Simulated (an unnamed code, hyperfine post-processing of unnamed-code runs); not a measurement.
# Fermi-contact shifts in MnS (Rambergite)

How far does Mn shift the 33S resonances of MnS (Rambergite) at 298 K?

Program: the unnamed code. Level of theory: DFT, PBEsol+U, plane-wave PAW, default files (PAW set soft_2), collinear spin, scalar-relativistic. Results are calculated unless marked as measured.

## 1. Set-up

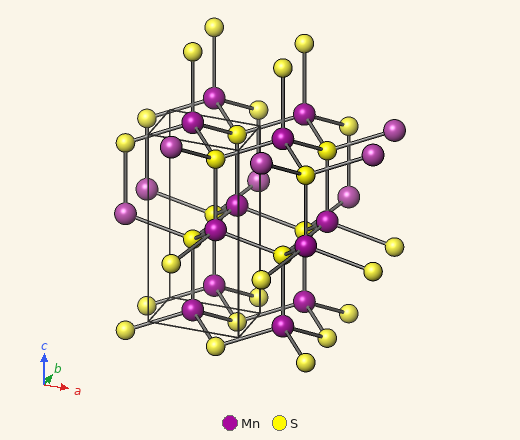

The starting structure, seen slightly off an axis (manganese purple, sulfur yellow). 2×2×1 cells are drawn. Some periodic images of atoms are drawn too.

The cell is an entry of the Crystallography Open Database; it need not be the form that is stable at ambient conditions. The atoms were relaxed beforehand at this level of theory at fixed cell, with all moments parallel.

## 2. Saturated spin state

With all Mn moments parallel, the spin density at each nucleus is that of the fully magnetised paramagnet. A Hubbard U holds the open shell closer to the ion than the plain functional does, which changes how much spin reaches the ligands.

input.yaml

```yaml
crystal:
  lattice:
    - [3.976, 0.0, 0.0]
    - [-1.988, 3.4433170054, 0.0]
    - [0.0, 0.0, 6.432]
  atoms:
    - { symbol: Mn, position: [0.6666666667, 0.3333333333, 0.5036102271], spin: 5.0 }
    - { symbol: Mn, position: [0.3333333333, 0.6666666667, 0.0036102271], spin: 5.0 }
    - { symbol: S, position: [0.6666666667, 0.3333333333, 0.8813897729] }
    - { symbol: S, position: [0.3333333333, 0.6666666667, 0.3813897729] }
magnetization:
  spin_polarized: true
kpoints:
  mp_grid: { grid: [7, 7, 4] }
scf:
  lower_state_search: "off"
  occupations: { method: fermi_dirac, width: 0.02 }
hamiltonian:
  xc: pbesol
  hubbard: [{ species: Mn, l: d, u_eff: 3.9 }]
output:
  efg:
    contact_densities: true
    quadrupole_moments_barn: { Mn: 0.33, S: -0.0694 }
  forces: false
  write_density: true
  write_potential: true
  elf: true
  volumetric_format: npy
```

On the command line:

```bash
$ dft run input.yaml --threads 4 --pin off --max-ram 8192MiB --backend cpu --events-out ev --progress --plain --runs-dir out
```

Numbers of over 12 decimals in the logs are rounded to 6 here.

Output:

```text
[a pick of lines, long numbers rounded; other set-up, energy and force rows are left out]
Functional definition: PBEsol
Crystal: 4 atoms, lattice volume = 88.058 Å³
Basis set: ecut = 420 eV, 1761 PW (Γ)
Symmetry: 12 space group operations
Magnetic group: BNS 186.203 (UNI 1433), of the structure as read, at distance tolerance 4.4e-5 Å
k-points: 24 of 196 (time reversal used)
Functional: x = pbesol(κ = 0.804, μ = 0.123457), c = pbesol(β = 0.046)
SCF iter   1: F=—  HF=-9508.168471 eV  |F-HF|=—  |Δ(HF+E_count)|=         —  Δρ=3.78e-2 (↑3.78e-2 ↓2.94e-2)  dr2=3.35e0  dr2_m=4.71e-2  M=10.000 μB ∫|m|=10.000 μB  β_m=0.30  ethr=3.10e-3  ⟨swp⟩=6.4  Hψ=6342  notcnv=0
preconditioner: auto → Resta (q_TF=auto, 2.412 Å⁻¹)  ε∞=5.0  [insulator: Δε(μ)=1.291 eV  Ē_g=10.053 eV  σ=0.020 eV  W_gap=1.00  n_scr=22 (ndim 8)  ℏωp=20.2 eV  f_vac=0.004  D(μ)=0.00/eV (n_scr^D=0)  ε∞_Penn≈5.0]
SCF iter   2: F=—  HF=-9507.457171 eV  |F-HF|=—  |Δ(HF+E_count)|=   7.11e-1  Δρ=1.65e-2 (↑1.40e-2 ↓1.65e-2)  dr2=8.86e-1  dr2_m=5.98e-3  M=10.000 μB ∫|m|=10.000 μB  β_m=0.30  ethr=3.10e-3  ⟨swp⟩=2.9  Hψ=3049  notcnv=0  defer=161
SCF iter   3: F=—  HF=-9507.327395 eV  |F-HF|=—  |Δ(HF+E_count)|=   1.30e-1  Δρ=1.14e-2 (↑7.25e-3 ↓1.14e-2)  dr2=3.72e-1  dr2_m=6.87e-3  M=10.000 μB ∫|m|=10.000 μB  β_m=0.53  ethr=2.11e-3  ⟨swp⟩=2.2  Hψ=1942  notcnv=0  defer=161
SCF iter   4: F=—  HF=-9507.268604 eV  |F-HF|=—  |Δ(HF+E_count)|=   5.88e-2  Δρ=3.83e-3 (↑2.89e-3 ↓3.83e-3)  dr2=4.47e-2  dr2_m=2.46e-3  M=10.000 μB ∫|m|=10.000 μB  β_m=0.64  ethr=8.85e-4  ⟨swp⟩=2.7  Hψ=2350  notcnv=0  defer=161
SCF iter   5: F=—  HF=-9507.273002 eV  |F-HF|=—  |Δ(HF+E_count)|=   4.40e-3  Δρ=1.50e-3 (↑1.50e-3 ↓8.92e-4)  dr2=4.00e-3  dr2_m=1.96e-4  M=10.000 μB ∫|m|=10.000 μB  β_m=0.82  ethr=1.06e-4  ⟨swp⟩=2.2  Hψ=2380  notcnv=0  defer=162
SCF iter   6: F=—  HF=-9507.275198 eV  |F-HF|=—  |Δ(HF+E_count)|=   2.20e-3  Δρ=4.02e-4 (↑4.02e-4 ↓1.95e-4)  dr2=2.67e-4  dr2_m=2.49e-5  M=10.000 μB ∫|m|=10.000 μB  β_m=0.91  ethr=9.52e-6  ⟨swp⟩=2.1  Hψ=2285  notcnv=0  defer=162
SCF iter   7: F=—  HF=-9507.275477 eV  |F-HF|=—  |Δ(HF+E_count)|=   2.78e-4  Δρ=8.75e-5 (↑8.75e-5 ↓6.93e-5)  dr2=2.75e-5  dr2_m=4.58e-7  M=10.000 μB ∫|m|=10.000 μB  β_m=0.95  ethr=6.36e-7  ⟨swp⟩=2.0  Hψ=2156  notcnv=0  defer=162
SCF iter   8: F=—  HF=-9507.275518 eV  |F-HF|=—  |Δ(HF+E_count)|=   4.14e-5  Δρ=4.16e-5 (↑4.16e-5 ↓1.57e-5)  dr2=2.07e-6  dr2_m=2.22e-7  M=10.000 μB ∫|m|=10.000 μB  β_m=0.98  ethr=6.55e-8  ⟨swp⟩=2.0  Hψ=2120  notcnv=0  defer=162
iter 9 met the thresholds in force, and the SCF goes on: an eigenvalue changes by 0.61 meV, over its tolerance of 0.50 meV (output.eigenvalues, Limitations)
SCF iter   9: F=-9507.275520 eV  HF=-9507.275520 eV  |F-HF|=7.13e-8  |Δ(HF+E_count)|=   1.48e-6  Δρ=6.21e-6 (↑6.21e-6 ↓3.95e-6)  dr2=9.11e-8  dr2_m=5.23e-9  M=10.000 μB ∫|m|=10.000 μB  β_m=0.99  ethr=2.38e-10  ⟨swp⟩=7.5  Hψ=6243  notcnv=0
SCF iter  10: F=-9507.275520 eV  HF=-9507.275520 eV  |F-HF|=2.61e-9  |Δ(HF+E_count)|=   9.96e-8  Δρ=7.99e-7 (↑7.99e-7 ↓7.65e-7)  dr2=2.97e-9  dr2_m=2.90e-11  M=10.000 μB ∫|m|=10.000 μB  ethr=2.17e-10  ⟨swp⟩=1.6  Hψ=4125  notcnv=0
SCF 1 converged in 10 iterations: F = -9507.275520 eV  dr2 = 2.97e-9
SCF converged after 10 iterations
an eigenvalue changed by more than its tolerance at an iteration that met the thresholds in force, so the SCF went on 1 time: the last check found none over its tolerance
Magnetization: 10.0000 μB (26.0000 up, 16.0000 down)
Absolute magnetization: 10.0000 μB (∫|ρ↑−ρ↓|, with the PAW one-centre terms)
Per-site moments (μB) at R_I (Å): [(4.341509, 1.000898), (4.341509, 1.000898), (0.050391, 1.000898), (0.050391, 1.000898)]
Free energy (F): -9507.275520 eV
Fermi energy:    7.680013 eV
--- PAW observables at the nuclei: V_zz in 10²¹ V/m², potentials from the cell's mean, atoms counted from 1 ---
  atom   1  Mn V_zz =    +0.165431   η = 0.0000   by run symmetry: allowed   C_q = +1.3200 MHz
            electrostatic potential = -3025.476889 V   contact ρ = 87584.125645 e/Å³   contact ρ_s (e/Å³): all electrons -1.584831, valence +7.998856
  atom   2  Mn V_zz =    +0.165431   η = 0.0000   by run symmetry: allowed   C_q = +1.3200 MHz
            electrostatic potential = -3025.476889 V   contact ρ = 87584.125645 e/Å³   contact ρ_s (e/Å³): all electrons -1.584831, valence +7.998856
  atom   3  S  V_zz =    +0.032966   η = 0.0000   by run symmetry: allowed   C_q = -0.0553 MHz
            electrostatic potential = -1632.811021 V   contact ρ = 19696.979385 e/Å³   contact ρ_s (e/Å³): all electrons +0.784819, valence +0.792621
  atom   4  S  V_zz =    +0.032966   η = 0.0000   by run symmetry: allowed   C_q = -0.0553 MHz
            electrostatic potential = -1632.811021 V   contact ρ = 19696.979385 e/Å³   contact ρ_s (e/Å³): all electrons +0.784819, valence +0.792621
--- Band table (eV; the first three rows and the last of 48) ---
  k-point 0 ↑: bands = ["-74.7621", "-74.7621", "-43.6275", "-43.6250", "-43.6250", "-43.6244", "-43.6244", "-43.6242", "-6.3833", "-5.7479", "0.9554", "0.9554", "0.9600", "1.1021", "1.1021", "1.5459", "1.8120", "1.8120", "2.0464", "2.0464", "2.4655", "6.0471", "6.0471", "6.9557", "7.0547", "7.0547", "8.2914", "9.8892", "12.9494", "12.9494", "13.3372", "14.1433"]
  k-point 1 ↑: bands = ["-74.7621", "-74.7621", "-43.6270", "-43.6249", "-43.6249", "-43.6247", "-43.6245", "-43.6245", "-6.2939", "-5.8444", "0.9228", "0.9657", "0.9657", "1.0689", "1.0689", "1.1611", "1.8573", "1.8573", "2.0239", "2.0239", "3.2872", "6.0435", "6.1844", "6.1844", "6.8961", "6.8961", "9.1515", "9.9359", "12.8868", "13.0049", "13.0049", "13.8053"]
  k-point 2 ↑: bands = ["-74.7621", "-74.7621", "-43.6258", "-43.6258", "-43.6247", "-43.6247", "-43.6247", "-43.6247", "-6.0728", "-6.0728", "0.9187", "0.9187", "1.0062", "1.0062", "1.0062", "1.0062", "1.9517", "1.9517", "1.9517", "1.9517", "4.6584", "4.6584", "6.5297", "6.5297", "6.5297", "6.5297", "9.9049", "9.9049", "12.8802", "12.8802", "13.2861", "13.2861"]
  k-point 23 ↓: bands = ["-69.9065", "-69.9065", "-38.8528", "-38.8528", "-38.8510", "-38.8510", "-38.8494", "-38.8494", "-5.2603", "-5.2603", "2.6231", "2.6231", "3.4910", "3.4910", "4.5467", "4.5467", "9.0620", "9.0620", "9.5956", "9.5956", "10.0787", "10.0787", "10.1809", "10.1809", "10.6120", "10.6120", "12.9818", "12.9818", "13.9048", "13.9048", "14.6358", "14.6358"]
Occupation matrices written to <dir>
```

Elapsed: 10 s, on 4 threads of Arm Neoverse N1, shared host; peak memory 0.43 GiB.

The cell holds 10.00 μB on 2 Mn, so S = 2.50. The contact field is B = (2μ₀/3) μB ρ_s, 7.769 T for 1 e/Å³, and A_iso = γB/(2πS) sums over all ions. The valence part leaves out the polarisation of the shells that the files keep in the core (H has none; for Li and Na most or all inner electrons count as valence):

```tsv
site	atom	atoms in cell	links to Mn	field (T)	valence part (T)	A_iso (MHz)
S	3	2	bonded to 4 Mn at 2.43 Å	6.10	6.16	7.98
```

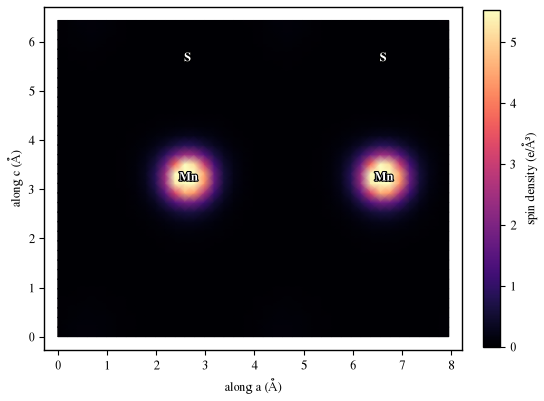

Spin density in the ac plane at fractional y = 0.333, with atoms of Mn and S within 0.2 Å of it.

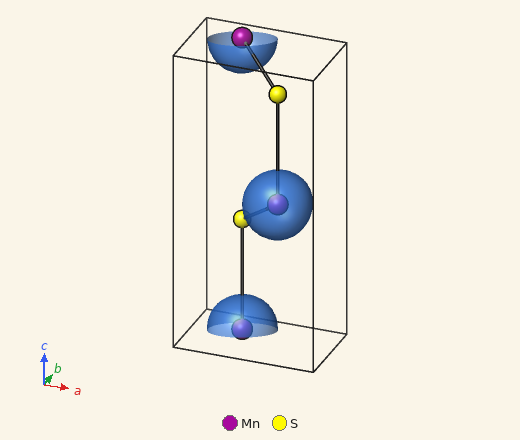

Surface of spin density = 0.51 e/Å³, which holds about 70 % of the integral of its size.

## 3. Reversing single moments

Above the ordering point the moments are not free: their couplings set the Weiss constant, which scales every shift. Reversing one ion measures these couplings, and shows at once how much of each shift that ion sends.

input.yaml, the sections that differ from step 2:

```yaml
crystal:
  lattice:
    - [3.976, 0.0, 0.0]
    - [-1.988, 3.4433170054, 0.0]
    - [0.0, 0.0, 6.432]
  atoms:
    - { symbol: Mn, position: [0.6666666667, 0.3333333333, 0.5036102271], spin: -4.3 }
    - { symbol: Mn, position: [0.3333333333, 0.6666666667, 0.0036102271], spin: 4.3 }
    - { symbol: S, position: [0.6666666667, 0.3333333333, 0.8813897729] }
    - { symbol: S, position: [0.3333333333, 0.6666666667, 0.3813897729] }
output:
  efg:
    contact_densities: true
    quadrupole_moments_barn: { Mn: 0.33, S: -0.0694 }
  forces: false
# magnetization, kpoints, scf, hamiltonian: as in step 2
```

Output:

```text
[a pick of lines, long numbers rounded; other set-up, energy and force rows are left out]
[...]
atom   1  Mn V_zz =    +0.239425   η = 0.0000   by run symmetry: allowed   C_q = +1.9105 MHz
[...]
atom   2  Mn V_zz =    +0.239032   η = 0.0000   by run symmetry: allowed   C_q = +1.9073 MHz
[...]
atom   3  S  V_zz =    +0.113381   η = 0.0000   by run symmetry: allowed   C_q = -0.1903 MHz
[...]
atom   4  S  V_zz =    +0.113412   η = 0.0000   by run symmetry: allowed   C_q = -0.1903 MHz
[...]
Occupation matrices written to <dir>
```

Run time: 8.6 s. Hardware: 4 threads; peak memory 0.45 GiB; 31 s of CPU time.

The parallel state has -9507.2755 eV at zero smearing. Each flip reverses one ion with all its periodic images. It gives an energy and, by half the change of the contact field, the share of that set of ions in each shift at 298 K (ppm; atoms of one site can get unlike shares):

```tsv
atom reversed	energy (eV)	change (meV)	S
Mn1	-9507.3974	-121.9	9640 / 22400
```

In mean-field theory Θ = ΔE (S + 1) / (6 S k_B): Θ = -330 K. Couplings between an ion and its own images are missing, and in this cell images lie no farther than 1.2 times the shortest distance between magnetic ions, so couplings that may matter are lost and this Θ is not relied on. Θ = 0 is used for the shifts.

## 4. Cost against result

Spin transfer to the ligands hangs on how far the functional delocalises the open shell, so other levels show how much the fields depend on it.

Contact fields (T) with all moments parallel; times on 4 threads of Arm Neoverse N1, shared host. B3LYP ran on a 5×5×3 mesh, against 7×7×4 for the first row. Each level takes the cutoff that its files ask for.

```tsv
level	moment (μB)	time	S
PBEsol +U Mn 3.9 eV	10.00	10 s	6.10
r2SCAN +U Mn 2.5 eV	10.00	25 s	9.05
r2SCAN	10.00	24 s	12.1
B3LYP	10.00	60 s	10.9
```

## 5. From fields to shifts

The shift is δ = B · g μB (S + 1) / (3 k_B (T − Θ)) with g = 2; at 298 K and Θ = 0 K one tesla gives 5260 ppm. The anisotropy is a sum over point dipoles on the Mn ions, scaled alike; on atoms bound to Mn, spin in their own p shell adds an anisotropy that this leaves out.

```tsv
site	nucleus	δ_iso (ppm)	with the calculated Θ	reduced anisotropy (ppm)	asymmetry
S	33S	32100	15200	38	0.00
```

The reduced anisotropy is δ_zz − δ_iso, with zz the principal value farthest from δ_iso. The Weiss constant adds its own doubt: exchange couplings from semilocal functionals with a U can miss even their sign, and a Θ lower by 100 K would lower every shift by 25 %.

## 6. Results

| Quantity | Value |
| --- | --- |
| spin of Mn | 2.50 |
| Weiss constant, mean field (rough, not used) | -330 K |
| 33S contact shift at 298 K, Θ = 0 K | 32100 ppm |

At 298 K the Mn moments shift 33S on S by 32100 ppm, scaled with a pure Curie law. No measured Weiss constant is at hand, and the one from single flips is too rough to scale with, so the shifts are given for a pure Curie law; the couplings found are strong, so their size is uncertain by a factor of two or more. The flip reverses only 6 of the 12 nearest couplings; if all are alike and farther ones are small, Θ would be near -660 K, and at 298 K every shift would be 0.31 times the value at Θ = 0. The calculated Θ of -330 K would multiply them by 0.47. Over the levels shown that keep the moment, the field at S runs from 6.10 T (PBEsol +U Mn 3.9 eV) to 12.1 T (r2SCAN). 2 further runs of this session (trial settings, or flips that did not finish) are not shown. All this holds only well above the ordering temperature and the strongest exchange, neither of which is computed. The orbital (chemical) shift and the pseudocontact shift from g anisotropy are not included. Couplings this strong may order the moments above this temperature, where no paramagnetic shift is seen. For anions bound to the magnetic ion the point-dipole anisotropy lacks the spin in their own p orbitals, and their lines are broad and relax fast. The dipole sum is for a spherical crystallite; bulk susceptibility, which broadens real lines, and quadrupolar couplings are left out.

[Logs are printed without paths, hosts, clocks, repeated set-up lines and the standing remarks that a program may print on its own settings, such as how far it seeks lower states.]

[Hosts, paths, dates, database ids (printed as entryN), source tags and the programs' standing remarks are cut or masked in the printed files.]
